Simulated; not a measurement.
# Electronic density of states of 1T-SnS₂ monolayer stretched by 3 %

1T-SnS₂ monolayer stretched by 3 %, with a = 3.748 Å in the plane. A PBEsol calculation by the program (a plane-wave cutoff of 420 eV and 12 × 12 × 1 k-points). The curves are smoothed (Gaussian, σ = 0.19 eV). Zero is the top of the valence band.

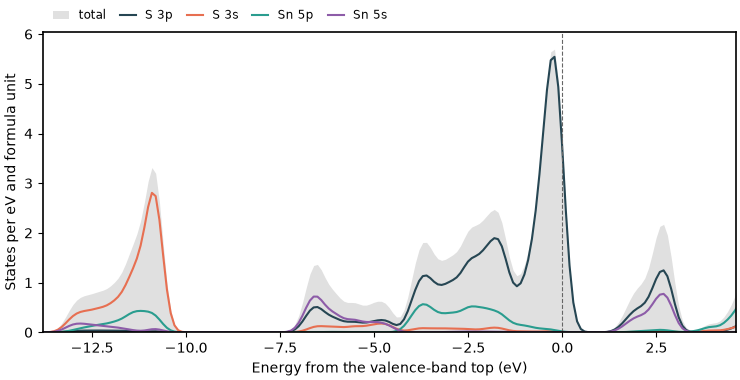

## Exercises

1. Which shell gives the states between −13.2 and −10.6 eV, and how many electrons per formula unit do they hold?
2. Where in the plot is the highest peak of filled states, and what makes it?
3. Which shell makes up most of the top of the valence band?

## Answers

1. Mainly S 3s (75 %) with Sn 5p (16 %); 4 electrons.
2. Near −0.2 eV; nearly all S 3p (97 %).
3. Nearly all S 3p (96 %), counted over the uppermost 1 eV.

PBEsol as a rule gives too small a gap. Spin–orbit coupling is left out; with Sn it would split and shift some states.

Cost of the run (SCF, states at listed k-points and DOS, PBEsol, SnS2, 3 atoms, k-mesh 12×12×1, cutoff 420 eV): 2.8 s of wall time on 4 threads of Intel Xeon Platinum 8375C at 2.90GHz (Ice Lake), shared host.
